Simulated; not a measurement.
# ZrSe₂: zone-centre modes as displacements

ZrSe₂, trigonal, space group P3̄m1 (No. 164). The arrows show how the atoms move in two of the vibrations at the zone centre; half a period later all arrows turn round. Modes computed with PBE by linear response (a plane-wave cutoff of 420 eV and 12 × 12 × 6 k-points), at the computed lattice constants.

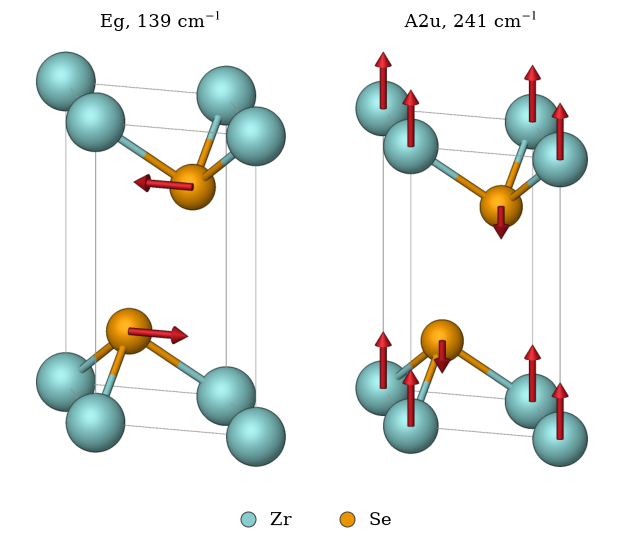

- The Eg mode at 139 cm⁻¹ is twofold, so the motion can also point elsewhere; in it the Zr atom stays at rest and the Se atoms move.
- The A2u mode at 241 cm⁻¹: Zr has 63 % of the kinetic energy.

Its layers are held together partly by dispersion forces, which PBE leaves out, so spacings and soft modes between them are uncertain.

Measured cost: 29 s on 8 threads of Arm Neoverse V2, shared host (DFPT phonons, PBE, ZrSe2, 3 atoms, k-mesh 12×12×6, cutoff 420 eV).
